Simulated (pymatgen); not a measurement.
# BiPd: neutron powder diffraction

BiPd is hexagonal, space group P6₃/mmc (No. 194). What is shown is a simulation from the crystal structure: neutrons of 1.494 Å, from 0° to 80°, kinematic theory, the atoms at rest. Lines under 0.5 % of the strongest are left out.

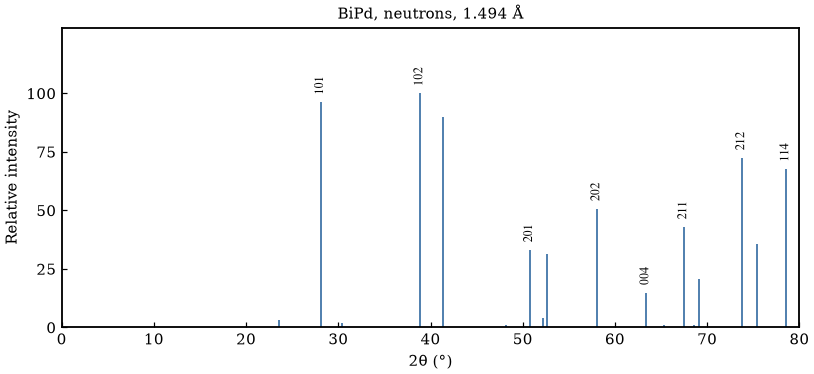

## Exercises

1. Which spacing of lattice planes gives the strongest line?
2. Where would the line at 50.74° stand with neutrons of 1.8 Å?
3. (110) stands at 41.37° and (004) at 63.35°. What are a and c of this hexagonal cell?

## Answers

1. d = λ / (2 sin θ) = 1.4940 / (2 × sin 19.420°) = 2.247 Å; the planes are (102).
2. The spacing stays at 1.744 Å, so sin θ = 1.8 / (2 × 1.744) = 0.5161 and 2θ = 62.2°.
3. (110) gives a = d√(4(h² + hk + k²)/3) = 2.115 × 2.000 = 4.23 Å; (004) gives c = 4d = 4 × 1.423 = 5.69 Å.

Run time: 1.2 s on 1 thread of Arm Neoverse V2, shared host (pymatgen, neutron powder pattern, BiPd).
